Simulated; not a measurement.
# Counting the atoms in a cell of BeTe

BeTe in the cubic space group F4̄3m, with a = 5.631 Å. The picture shows the structure after relaxing cell and atoms with HSE06.

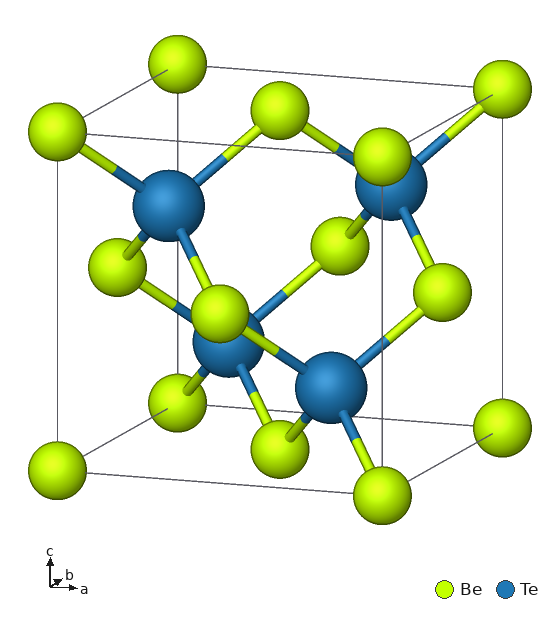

An atom on a face belongs half to this cell, one on an edge a quarter and one at a corner an eighth, since the neighbouring cells share it. That gives:

| element | place | drawn | share of each | atoms |
| --- | --- | --- | --- | --- |
| Be | at a corner | 8 | 1/8 | 1 |
| Be | on a face | 6 | 1/2 | 3 |
| Te | inside | 4 | 1 | 4 |

So the cell holds 4 Be and 4 Te, which is four formula units of BeTe.

Its volume is 178.57 Å³ and the atoms in it weigh 546.45 u, so the density is 546.45 × 1.6605 / 178.57 = 5.08 g/cm³.

Run time: 79 s on 4 threads of Arm Neoverse N1, shared host (cell relaxation, HSE06, BeTe, 2 atoms, k-mesh 6×6×6, cutoff 420 eV).
